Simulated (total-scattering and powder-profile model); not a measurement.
# Reading crystallite size from peak widths: V₃S

V₃S (space group I4̄2m, No. 121); a = 9.470 Å and c = 4.589 Å. The lines were simulated for Co Kα₁ and Kα₂ radiation with everything equal but the crystallites: large ones, ones of 30 nm and 12 nm, and ones with a microstrain of 0.4 %. The left panel shows the shape that the simulation gives one line, without its neighbours; the right one shows the widths of all lines. All widths are those of the Kα₁ line alone; the Kα₂ line beside it widens the peak that is measured.

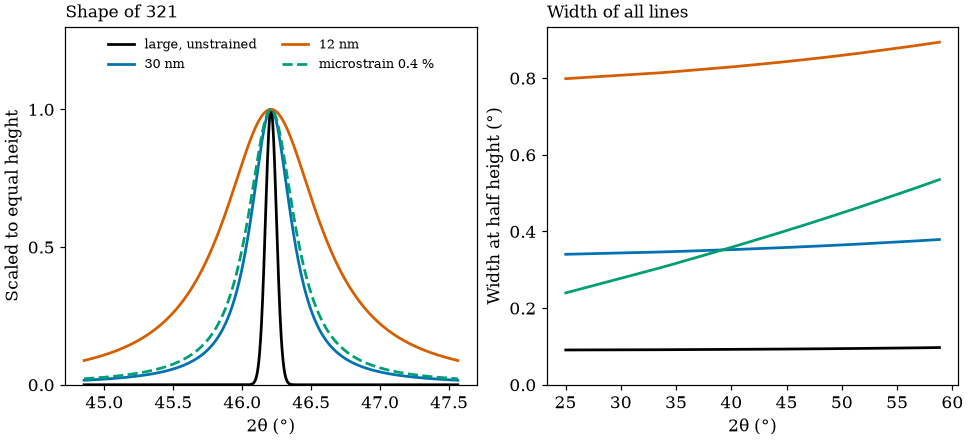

(321) at 46.2° is 0.093° wide for large, unstrained crystallites, which is the instrument's share, and 0.847° for crystallites of 12 nm. Scherrer's formula D = 0.9λ/(β cos θ), with the difference of 0.753° as β, gives 13.3 nm against the 12 nm put in; the two widths don't simply add, since the instrument's part is Gaussian and that of the size Lorentzian. Microstrain, a spread of the lattice constants, broadens lines by 4ε tan θ and so acts most at high angles (0.240° to 0.535° wide over this range at 0.4 %), while the size broadens them by 1/cos θ, nearly evenly at low angles. That difference tells the two apart.
